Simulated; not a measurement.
# Atoms in Hg₂F₂

Hg₂F₂ in the tetragonal space group I4/mmm, with a = 3.672 Å and c = 10.971 Å. The picture shows the structure after relaxing cell and atoms with r²SCAN.

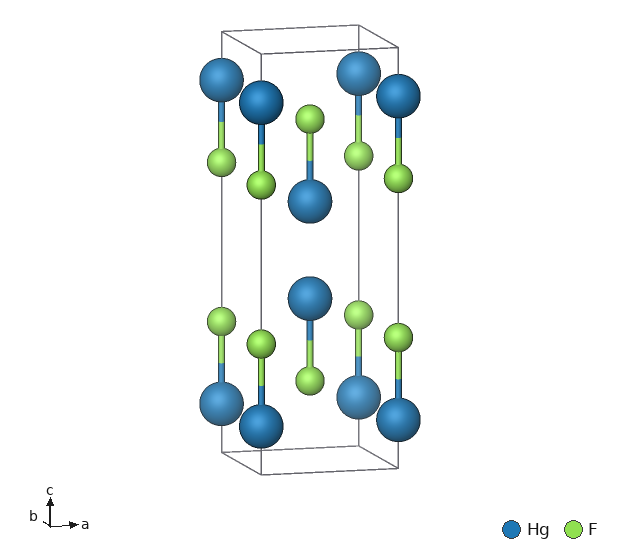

Thin lines mark the conventional cell.

Each Hg has one F neighbour, 2.14 Å away. Each F is bound to one Hg. The bonds drawn end within small groups of atoms, which aren't bound to one another.

The conventional cell holds 4 formula units in 147.9 Å³, which makes a density of 9.86 g/cm³. The structure is taken as given: this run doesn't tell whether it is the form that the compound takes at room conditions.

The run (cell relaxation, r2SCAN, HgF, 4 atoms, k-mesh 10×10×10, cutoff 500 eV) took 2.1 min on 1 thread of Arm Neoverse V2, shared host.
